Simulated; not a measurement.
# HfOF2: further runs on a relaxed guess

Aim: for this structure of HfOF2, see whether it has a gap, which orbitals make up the states near it and how charge is shared, tighten the relaxation, test it by its phonons and locate the band edges and the effective masses.

Computed with an electronic-structure code (DFT PBE, scalar-relativistic, plane waves, PAW, unless a step's input says otherwise).

2 further runs of the same task are left out: 2 set aside as unsound or not needed.

## Step 1: Starting point

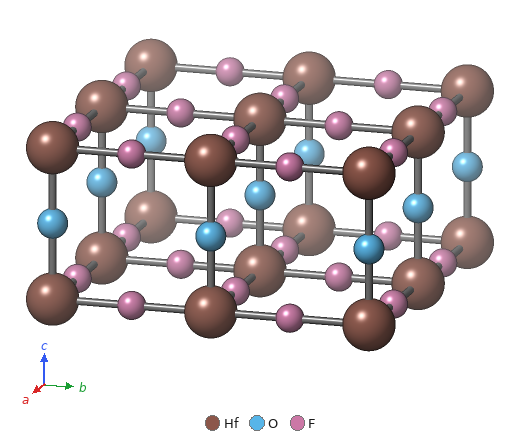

The starting structure, seen slightly off an axis (hafnium brown, oxygen blue, fluorine pink). 2×2×1 cells are drawn. Atoms on the faces are drawn again on the opposite ones.

Coordinates:

```
Hf O F
1.0
     4.19223    0.00000    0.00000
     0.00000    4.19223    0.00000
     0.00000    0.00000    3.96822
Hf O F
1 1 2
Direct
  0.00000 0.00000 0.00000
  0.00000 0.00000 0.50000
  0.50000 0.00000 0.00000
  0.00000 0.50000 0.00000
```

The cell was relaxed beforehand at this level, from a database cell with other species swapped in; it is a trial structure. At a tolerance of 0.02 Å it has space group P4/mmm (No. 123); it has 17.44 Å³/atom, an uncorrected energy of -3.53 eV/atom over the elements.

## Step 2: Bands, states and charges

input.yaml

```yaml
crystal:
  lattice:
    - [4.1922327409, 0.0, 0.0]
    - [0.0, 4.1922327409, 0.0]
    - [0.0, 0.0, 3.9682234415]
  atoms:
    - { symbol: Hf, position: [0.0, 0.0, 0.0] }
    - { symbol: O, position: [0.0, 0.0, 0.5] }
    - { symbol: F, position: [0.5, 0.0, 0.0] }
    - { symbol: F, position: [0.0, 0.5, 0.0] }
basis:
  ecutwfc: 420
kpoints:
  mp_grid: { grid: [6, 6, 6] }
  band_path:
    path:
      - [[0.0, 0.0, 0.0], [0.0, 0.5, 0.0], [0.5, 0.5, 0.0], [0.0, 0.0, 0.0], [0.0, 0.0, 0.5], [0.0, 0.5, 0.5], [0.5, 0.5, 0.5], [0.0, 0.0, 0.5]]
      - [[0.0, 0.5, 0.0], [0.0, 0.5, 0.5]]
      - [[0.5, 0.5, 0.0], [0.5, 0.5, 0.5]]
    npoints: 14
hamiltonian:
  xc: pbe
scf:
  occupations: { method: gaussian, width: 0.02 }
  n_extra_bands: 10
output:
  forces: true
  stress: true
  eigenvalues: true
  populations: true
  dos: { projected: true, de: 0.02, nscf_kmesh: { grid: [9, 9, 9] } }
  bader: true
  write_density: true
  write_potential: true
  elf: true
  volumetric_format: npy
```

Launch:

```bash
> dft run input.yaml --threads 1 --pin off --max-ram 2560MiB --backend cpu --events-out ev --progress --plain --runs-dir out
```

What it wrote:

```text
Warning: RAYON_NUM_THREADS=1 ignored (pool sized by the plan → 1); use --threads N
scf.n_extra_bands = 10 over 23 filled bands (N_el = 46.0): the run solves 33 bands
Engine: dft, x86_64-unknown-linux-gnu
Pseudopotentials: kind: paw
Pseudopotential: Hf, paw, valence charge 26, recommended cutoff 420 eV (normal), Hf.paw
Pseudopotential: O, paw, valence charge 6, recommended cutoff 420 eV (normal), O.paw
Pseudopotential: F, paw, valence charge 7, recommended cutoff 420 eV (normal), F.paw
Functional definition: PBE
  parameter kappa = 0.804
  parameter beta = 0.06672455060314922
  exchange = pbe_x(kappa = kappa, mu = beta*pi^2/3)
  correlation = pbe_c(beta = beta)
Crystal: 4 atoms, lattice volume = 69.741 Å³
Basis set: ecut = 420 eV, 1337 PW (Γ), exchange–correlation on 60×60×54 points (8 copies of the dense FFT grid, shifted against one another)
Bands: 33, of which v1, the nominal top of the filled ones, is band 23 counted from 1 (22 counted from 0)
Symmetry: 16 space group operations
Space group: P4/mmm (ITA 123), of the structure as read, at distance tolerance 4.1e-5 Å
k-points: 40 of 216
Non-local potential: Hf, projectors of the file, l = 0: 3, l = 1: 2, l = 2: 2, l = 3: 3
Non-local potential: O, projectors of the file, l = 0: 2, l = 1: 2, l = 2: 1
Non-local potential: F, projectors of the file, l = 0: 2, l = 1: 2, l = 2: 1
PAW form: soft (Blöchl's): semilocal exchange-correlation on the pseudo side does not see the compensation charge
PAW one-centre angular grid: Hf, 590 points (default); XC on 64 Gauss nodes
PAW one-centre angular grid: O, 110 points (default); XC on 64 Gauss nodes
PAW one-centre angular grid: F, 110 points (default); XC on 64 Gauss nodes
Initial density: superposition of atomic densities (neutral atoms: chi_scale 0, normalization atom), corrected by the library's trained network
Initial wavefunctions: pseudopotential atomic-orbital guess
Functional: x = pbe(κ = 0.804, μ = 0.2195149727645171), c = pbe(β = 0.06672455060314922)
SCF iter   1: F=—  HF=-17911.641287 eV  |F-HF|=—  |Δ(HF+E_count)|=         —  Δρ=3.02e-3  dr2=7.16e-3  ethr=1.77e-3  ⟨swp⟩=6.0  Hψ=5141  notcnv=0  defer=10
preconditioner: auto → Resta (q_TF=auto, 2.545 Å⁻¹)  ε∞=3.0  [insulator: Δε(μ)=3.870 eV  Ē_g=20.992 eV  σ=0.020 eV  W_gap=1.00  n_scr=18 (ndim 8)  ℏωp=29.5 eV  f_vac=0.338  D(μ)=0.00/eV (n_scr^D=0)  ε∞_Penn≈3.0]
SCF iter   2: F=—  HF=-17911.641082 eV  |F-HF|=—  |Δ(HF+E_count)|=   2.05e-4  Δρ=1.89e-3  dr2=1.37e-3  ethr=1.56e-5  ⟨swp⟩=2.1  Hψ=2632  notcnv=0  defer=117
SCF iter   3: F=—  HF=-17911.640930 eV  |F-HF|=—  |Δ(HF+E_count)|=   1.52e-4  Δρ=7.57e-4  dr2=4.21e-4  ethr=2.98e-6  ⟨swp⟩=2.0  Hψ=2141  notcnv=0  defer=117
SCF iter   4: F=—  HF=-17911.640903 eV  |F-HF|=—  |Δ(HF+E_count)|=   2.73e-5  Δρ=1.81e-4  dr2=1.60e-5  ethr=9.15e-7  ⟨swp⟩=2.0  Hψ=2354  notcnv=0  defer=117
SCF iter   5: F=—  HF=-17911.640131 eV  |F-HF|=—  |Δ(HF+E_count)|=   7.72e-4  Δρ=7.68e-5  dr2=3.59e-6  ethr=3.47e-8  ⟨swp⟩=2.1  Hψ=2069  notcnv=0  defer=117
SCF iter   6: F=—  HF=-17911.640132 eV  |F-HF|=—  |Δ(HF+E_count)|=   6.20e-7  Δρ=1.59e-5  dr2=2.39e-7  ethr=7.81e-9  ⟨swp⟩=2.0  Hψ=1701  notcnv=0  defer=117
SCF iter   7: F=-17911.640132 eV  HF=-17911.640132 eV  |F-HF|=3.74e-8  |Δ(HF+E_count)|=   1.66e-8  Δρ=6.77e-6  dr2=3.77e-8  ethr=2.17e-10  ⟨swp⟩=12.2  Hψ=8568  notcnv=0
SCF 1 converged in 7 iterations: F = -17911.640132 eV  dr2 = 3.77e-8
NSCF: frozen V_eff on 129 k-points
NSCF: frozen V_eff on 75 k-points
SCF converged after 7 iterations
Free energy (F): -17911.640132 eV
Harris-Foulkes:  -17911.640132 eV  (|F-HF|=3.74e-8)
Internal energy: -17911.640132 eV  (E = F + TS)
E sigma→0 (E₀):  -17911.640132 eV
Fermi energy:    6.870693 eV
--- Per-component energies (eV) ---
  E_band       = -411.341894
  E_kinetic    = 1003.859373
  E_local      = -9700.837801  (includes V_loc(G=0)·N_el)
  E_nonlocal   = -1047.916398
  E_hartree    = 4318.184465
  E_xc         = -530.817867
  E_vxc        = -561.303937  (∫ρ·V_xc dr)
  E_paw        = -7485.882751  (= ΣΔE_a)
  E_vpaw       = 1258.475565  (= ΣTr[D̂ρ^β])
  E_aug_tail   = 0.006641  (compensation charges beyond the density's cutoff)
  E_ewald      = -4468.235794
  E_smearing   = -0.000000  (= −TS)
  E_closure    = -0.000000  (closes the sum)
  Σ components = -17911.640132   (vs F -17911.640132, Δ=0.00e0)
--- Forces (eV/Å), atoms counted from 1 ---
  atom   1  Hf     0.00000000     0.00000000     0.00000000
  atom   2  O      0.00000000    -0.00000000     0.00000000
  atom   3  F      0.00000000     0.00000000     0.00000000
  atom   4  F      0.00000000     0.00000000     0.00000000
  max |Σ_I F_I| component: 2.46e-29 eV/Å
--- Stress (GPa, compression-positive) ---
       -0.007506       0.000000       0.000000
        0.000000      -0.007506       0.000000
        0.000000       0.000000       0.003803
  P = ⅓ Tr σ = -0.0037 GPa (-0.037 kbar)
--- Band table (eV; the first three rows and the last of 40) ---
  k-point 0: bands = ["-56.0485", "-24.9189", "-24.9189", "-24.5160", "-18.3379", "-18.1919", "-11.0086", "-6.0399", "-6.0399", "-5.8764", "-5.8696", "-5.8429", "-5.8259", "-5.8259", "0.1588", "0.1588", "0.8624", "1.0353", "1.0353", "1.2206", "4.7231", "4.7231", "4.9937", "8.7477", "9.1414", "9.1414", "9.5283", "11.3776", "13.5465", "17.9971", "18.1900", "18.3675", "18.7095"]
  k-point 1: bands = ["-56.0483", "-24.9174", "-24.9174", "-24.5613", "-18.3352", "-18.1905", "-10.7169", "-6.0398", "-6.0398", "-5.8768", "-5.8698", "-5.8219", "-5.8219", "-5.8099", "0.1710", "0.1710", "0.8102", "1.0381", "1.0381", "1.1876", "3.8375", "4.3029", "4.3029", "8.7714", "9.8104", "9.8726", "9.8726", "11.4104", "13.9863", "17.0780", "18.3802", "18.6143", "18.8005"]
  k-point 2: bands = ["-56.0478", "-24.9144", "-24.9144", "-24.6495", "-18.3301", "-18.1876", "-10.0819", "-6.0397", "-6.0397", "-5.8775", "-5.8701", "-5.8137", "-5.8137", "-5.7106", "0.1983", "0.1983", "0.7172", "1.0440", "1.0440", "1.1237", "1.8663", "3.6660", "3.6660", "8.8197", "10.5486", "11.2238", "11.2238", "11.4738", "13.5555", "16.7006", "18.7983", "19.1394", "19.1394"]
  k-point 39: bands = ["-56.0461", "-25.1763", "-25.1763", "-24.6853", "-17.5159", "-17.5159", "-9.7066", "-5.9650", "-5.9650", "-5.8712", "-5.8608", "-5.7768", "-5.7768", "-5.6105", "-1.8407", "-1.7052", "-0.4400", "0.1750", "0.1750", "0.8958", "1.5027", "4.1673", "4.1673", "10.8480", "12.6267", "12.6267", "13.8174", "15.2588", "16.4182", "16.6954", "16.6954", "17.3381", "17.7636"]
--- Löwdin populations: 4 sites ---
  site symbol       q [e]
     0     Hf     24.3263
     1      O      6.7124
     2      F      7.4229
     3      F      7.4229
  spilling = 0.002510 (of n_electrons = 46.000000)
--- Bader charges: 4 sites ---
  site symbol  charge [e]  shift [e]
     0     Hf      2.7702     0.0064
     1      O     -1.2582     0.0037
     2      F     -0.7560     0.0014
     3      F     -0.7560     0.0014
  estimated error of the sums over rays = 1.8e-4 e
```

Wall time 61 s (1 thread of Intel Xeon at 2.70GHz, shared host); peak memory 0.46 GiB.

By site:

| atom | Löwdin electrons | Bader charge (e) | Bader volume (Å³) |
| --- | --- | --- | --- |
| Hf1 | 24.33 | +2.77 | 10.6 |
| O2 | 6.71 | -1.26 | 19.5 |
| F3 | 7.42 | -0.76 | 16.6 |
| F4 | 7.42 | -0.76 | 16.6 |

From bands.tsv, the levels nearest the gap at the path's corners, in eV from the valence-band top:

```tsv
point	band 20	band 21	band 22	band 23	band 24	band 25	band 26	band 27
Γ	-3.77	-0.27	-0.27	0.00	3.75	4.15	4.15	4.54
X	-3.95	-0.64	-0.26	-0.05	4.21	4.83	5.21	6.29
M	-3.50	-0.62	-0.62	-0.10	5.28	5.28	5.62	9.52
Γ	-3.77	-0.27	-0.27	0.00	3.75	4.15	4.15	4.54
Z	-3.95	-3.90	-1.59	-1.59	3.85	6.18	6.51	6.91
R	-4.11	-4.06	-1.55	-0.86	4.95	6.87	6.96	7.50
A	-4.10	-3.49	-0.83	-0.83	5.85	7.63	7.63	8.82
Z	-3.95	-3.90	-1.59	-1.59	3.85	6.18	6.51	6.91
X	-3.95	-0.64	-0.26	-0.05	4.21	4.83	5.21	6.29
R	-4.11	-4.06	-1.55	-0.86	4.95	6.87	6.96	7.50
M	-3.50	-0.62	-0.62	-0.10	5.28	5.28	5.62	9.52
A	-4.10	-3.49	-0.83	-0.83	5.85	7.63	7.63	8.82
```

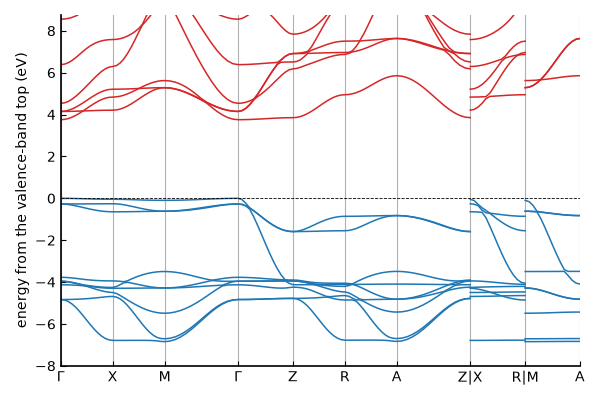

Bands along the path; filled bands blue, empty bands red. Deeper bands lie below the window drawn.

States per cell in windows of 1 eV, from dos.tsv and pdos.tsv (zero at the valence-band top):

```
from  to  total  Hf 5d  O 2p  F 2p
  -6  -5   1.99   0.17  0.01  1.73
  -5  -4   6.56   0.50  0.27  5.69
  -4  -3   2.46   0.11  0.38  1.90
  -3  -2   0.34   0.04  0.26  0.01
  -2  -1   1.42   0.26  1.04  0.08
  -1   0   3.51   0.27  2.92  0.22
   0   1   0.01   0.00  0.01  0.00
   1   2   0.00   0.00  0.00  0.00
   2   3   0.00   0.00  0.00  0.00
   3   4   0.10   0.10  0.00  0.00
   4   5   1.92   1.70  0.03  0.12
   5   6   2.38   1.70  0.13  0.19
   6   7   2.29   1.32  0.30  0.07
   7   8   1.83   0.95  0.18  0.09
   8   9   1.37   0.44  0.02  0.07
```

A further 30 or so states lie below the table's range.

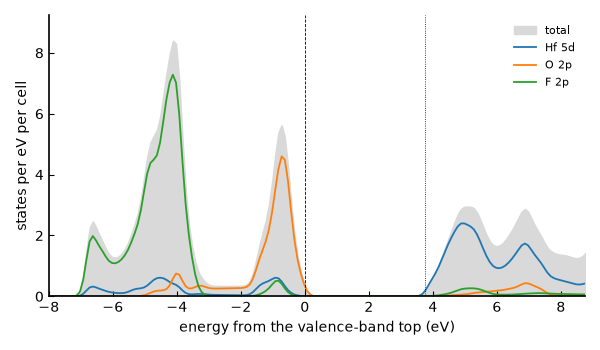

Total and projected density of states, smoothed over about 0.40 eV. The dotted line marks the lowest empty level found on the path.

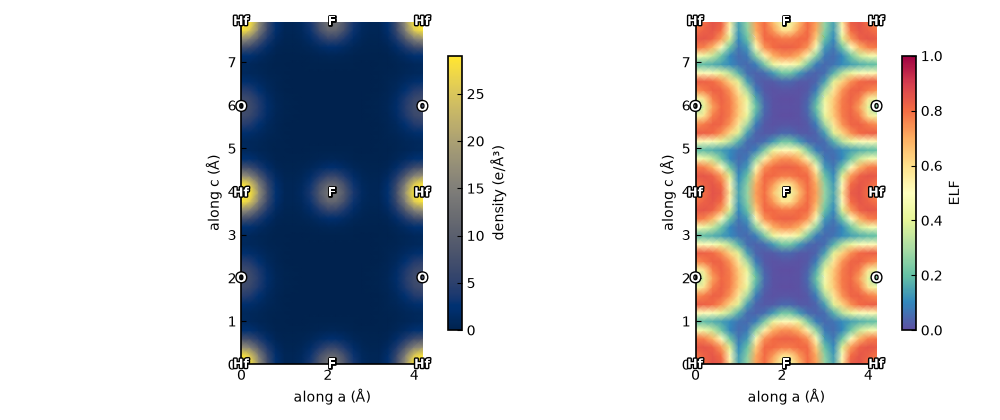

Density (left) and ELF (right) in a lattice plane of the grid's cell (edges 4.19 and 3.97 Å, at 0.000 of the third edge), which holds Hf and O and F. Only atoms in the plane are labelled; the density scale stops at 29.02 e/Å³. Both are smooth fields of the valence electrons: close to the nuclei they are not physical.

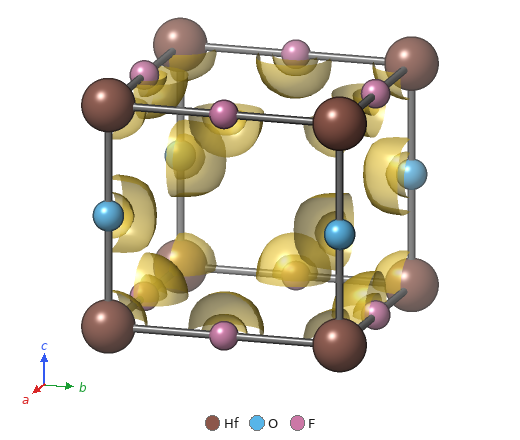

Surface of ELF = 0.76, drawn in one cell.

Outside the cores ELF peaks at 0.83 in the shell around O, 0.6 Å from O; 0.82 in the shell around F, 0.6 Å from F.

## Step 3: Variant: ecutrho_ratio 6, hubbard.sites [{species: Hf, l: d, u_eff: 5.0}], hubbard.double_counting fll

input.yaml

```yaml
crystal:
  lattice:
    - [4.1922327409, 0.0, 0.0]
    - [0.0, 4.1922327409, 0.0]
    - [0.0, 0.0, 3.9682234415]
  atoms:
    - { symbol: Hf, position: [0.0, 0.0, 0.0] }
    - { symbol: O, position: [0.0, 0.0, 0.5] }
    - { symbol: F, position: [0.5, 0.0, 0.0] }
    - { symbol: F, position: [0.0, 0.5, 0.0] }
basis:
  ecutwfc: 420
  ecutrho_ratio: 6
kpoints:
  mp_grid: { grid: [6, 6, 6] }
hamiltonian:
  xc: pbe
  hubbard: { sites: [{ species: Hf, l: d, u_eff: 5.0 }], double_counting: fll }
scf:
  occupations: { method: gaussian, width: 0.02 }
output:
  forces: true
  eigenvalues: true
  stress: true
```

Launch:

```bash
> dft run input.yaml --threads 1 --pin off --max-ram 2560MiB --backend cpu --events-out ev --progress --plain --runs-dir out
```

What it wrote, shortened:

```text
Warning: RAYON_NUM_THREADS=1 ignored (pool sized by the plan → 1); use --threads N
Hf: projections on atomic orbitals take those of the free atom [Kr 4d10] 4f14 5s2 5p6 5d2 6s2, of charge +0.00 (hamiltonian.pseudopotentials.projection_atoms); the dataset's partial waves leave at most 4.9e-5 of an orbital's norm unspanned inside its sphere
O: projections on atomic orbitals take those of the free atom [He] 2s2 2p4, of charge +0.00 (hamiltonian.pseudopotentials.projection_atoms); the dataset's partial waves leave at most 1.9e-8 of an orbital's norm unspanned inside its sphere
F: projections on atomic orbitals take those of the free atom [He] 2s2 2p5, of charge +0.00 (hamiltonian.pseudopotentials.projection_atoms); the dataset's partial waves leave at most 1.6e-8 of an orbital's norm unspanned inside its sphere
[...]
[... 1 set-up line as earlier in the session ...]
[...]
SCF iter   1: F=—  HF=-17915.997802 eV  |F-HF|=—  |Δ(HF+E_count)|=         —  Δρ=2.02e-1  dr2=3.07e1  ethr=3.10e-3  ⟨swp⟩=6.1  Hψ=4523  notcnv=0
[...]
SCF iter  11: F=-17907.891480 eV  HF=-17907.891480 eV  |F-HF|=1.43e-8  |Δ(HF+E_count)|=   1.35e-7  Δρ=3.94e-6  dr2=1.18e-8  ethr=2.17e-10  ⟨swp⟩=10.7  Hψ=5480  notcnv=0
[...]
SCF converged after 11 iterations
Free energy (F): -17907.891480 eV
[...]
E sigma→0 (E₀):  -17907.891480 eV
Fermi energy:    7.470989 eV
[...]
--- Forces (eV/Å), atoms counted from 1 ---
  atom   1  Hf    -0.00000000     0.00000000     0.00000000
  atom   2  O      0.00000000    -0.00000000     0.00000000
  atom   3  F      0.00000000    -0.00000000     0.00000000
  atom   4  F      0.00000000    -0.00000000     0.00000000
[...]
--- Stress (GPa, compression-positive) ---
        3.252016       0.000000       0.000000
        0.000000       3.252016       0.000000
        0.000000       0.000000       2.998536
  P = ⅓ Tr σ = 3.1675 GPa (31.675 kbar)
--- Band table (eV; the first three rows and the last of 40) ---
[... band rows left out ...]
[...]
Occupation matrices written to <dir>
```

Run time: 11 s. Hardware: 1 thread of Intel Xeon at 2.70GHz, shared host; peak memory 0.47 GiB.

| run | ending | energy change | pressure (GPa) | gap (eV) | force (eV/Å) | cycles | time |
| --- | --- | --- | --- | --- | --- | --- | --- |
| step 2 | converged | 0 | 0.0 | 3.75 | 0.00 | 7 | 61 s |
| variant | converged | +937.2 meV/atom (U changed: no physical gain or loss) | 3.2 | 4.34 | 0.00 | 11 | 11 s |

Changing the numerical grids and Hubbard U moves the energy by +937.2 meV/atom, and the pressure goes from 0.0 to 3.2 GPa and the gap on the mesh goes from 3.75 to 4.34 eV. The U term adds an energy of its own, so the shift says nothing about which run is better.

## Step 4: Relaxing to 0.001 eV/Å, on the response runs' mesh and smearing

input.yaml

```yaml
crystal:
  lattice:
    - [4.1922327409, 0.0, 0.0]
    - [0.0, 4.1922327409, 0.0]
    - [0.0, 0.0, 3.9682234415]
  atoms:
    - { symbol: Hf, position: [0.0, 0.0, 0.0] }
    - { symbol: O, position: [0.0, 0.0, 0.5] }
    - { symbol: F, position: [0.5, 0.0, 0.0] }
    - { symbol: F, position: [0.0, 0.5, 0.0] }
basis:
  ecutwfc: 420
kpoints:
  mp_grid: { grid: [6, 6, 6] }
hamiltonian:
  xc: pbe
scf:
  occupations: { method: fixed }
output:
  forces: true
  stress: true
  eigenvalues: true
  write_density: true
  write_potential: true
  elf: true
  volumetric_format: npy
relax:
  adjacent_minimum: "off"
  f_tol: 0.001
  max_steps: 60
  cell: { stress_tol: 0.01 }
```

Launch:

```bash
> dft run input.yaml --threads 1 --pin off --max-ram 2560MiB --backend cpu --events-out ev --progress --plain --runs-dir out
```

What it wrote, shortened:

```text
Warning: RAYON_NUM_THREADS=1 ignored (pool sized by the plan → 1); use --threads N
[...]
[... 5 set-up lines as earlier in the session ...]
[...]
Crystal: 4 atoms, lattice volume = 69.741 Å³
Basis set: ecut = 420 eV, 1337 PW (Γ), exchange–correlation on 60×60×54 points (8 copies of the dense FFT grid, shifted against one another)
Bands: 28, of which v1, the nominal top of the filled ones, is band 23 counted from 1 (22 counted from 0)
[... 2 set-up lines as earlier in the session ...]
k-points: 40 of 216
[...]
  atom   1  Hf    -0.00000000     0.00000000     0.00000000
  atom   2  O     -0.00000000    -0.00000000     0.00000000
  atom   3  F     -0.00000000    -0.00000000     0.00000000
  atom   4  F      0.00000000    -0.00000000     0.00000000
[...]
--- Stress (GPa, compression-positive) ---
       -0.007868       0.000000       0.000000
        0.000000      -0.007868       0.000000
        0.000000       0.000000       0.003886
  P = ⅓ Tr σ = -0.0039 GPa (-0.039 kbar)
--- Band table (eV; the first three rows and the last of 40) ---
[... band rows left out ...]
[...]
--- Relaxed structure (1 steps of the walk, 1 accepted, 1 SCFs on fresh bases) ---
  F+E_penalty+E_count = -17911.64013196 eV   max|allowed force component| = 1.923e-29 eV/Å   (the final SCF, on the basis selected at the relaxed cell)
  cell:  # Å, volume = 69.7408 Å³
    - [4.1922327409, 0.0, 0.0]
    - [0.0, 4.1922327409, 0.0]
    - [0.0, 0.0, 3.9682234415]
  atoms:
    - { symbol: Hf, position: [0.0, 0.0, 0.0] }
    - { symbol: O, position: [0.0, 0.0, 0.5] }
    - { symbol: F, position: [0.5, 0.0, 0.0] }
    - { symbol: F, position: [0.0, 0.5, 0.0] }
```

Wall time 14 s (1 thread of Intel Xeon at 2.70GHz, shared host); peak memory 0.41 GiB.

Relaxation path:

```
step  E - E(step 1) (eV/cell)  largest force component (eV/Å)  pressure (GPa)  volume (Å³)
   1                   0.0000                          0.0000            0.00        69.74
   2                   0.0000                          0.0000            0.00        69.74
```

Step 1 is the start. Step 2 repeats the geometry before it on a plane-wave basis chosen anew for that cell, so its energy need not be comparable with the rows above.

|  | before | after | change |
| --- | --- | --- | --- |
| a (Å) | 4.192 | 4.192 | 0.0 % |
| b (Å) | 4.192 | 4.192 | 0.0 % |
| c (Å) | 3.968 | 3.968 | 0.0 % |
| volume (Å³/atom) | 17.44 | 17.44 | 0.0 % |
| shortest distance (Å) | 1.984 | 1.984 | 0.0 % |
| space group (0.01 Å) | P4/mmm | P4/mmm | same |

The run keeps the 16 symmetry operations of the start, so it could not have lowered the symmetry.

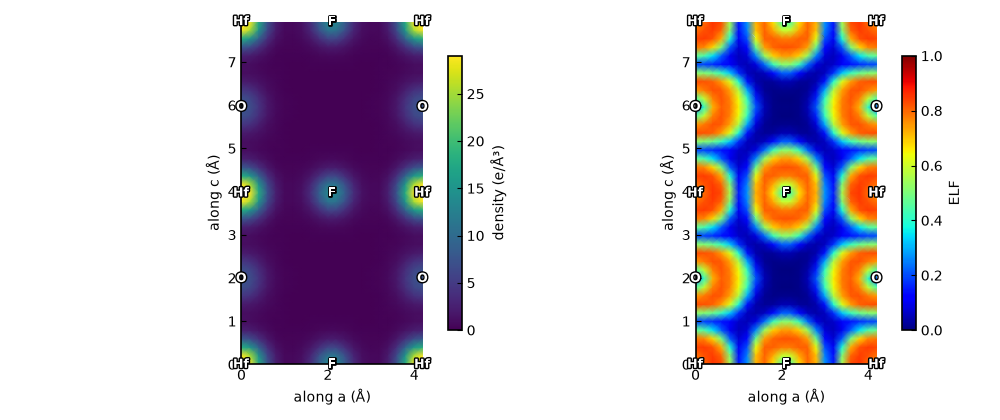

Density (left) and ELF (right) in a lattice plane of the grid's cell (edges 4.19 and 3.97 Å, at 0.000 of the third edge), which holds Hf and O and F. Only atoms in the plane are labelled; the density scale stops at 29.02 e/Å³. Both are smooth fields of the valence electrons: close to the nuclei they are not physical.

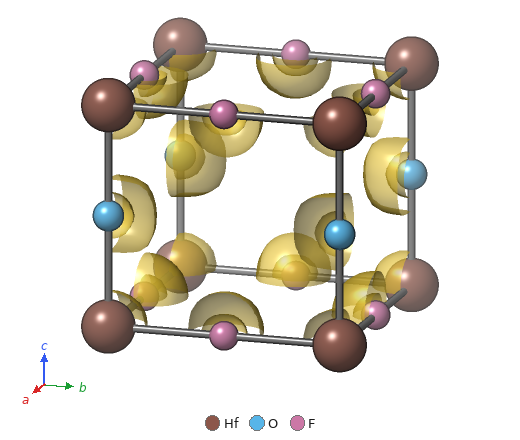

Surface of ELF = 0.76, drawn in one cell.

Outside the cores ELF peaks at 0.83 in the shell around O, 0.6 Å from O; 0.82 in the shell around F, 0.6 Å from F.

[end of part 1 of 2]
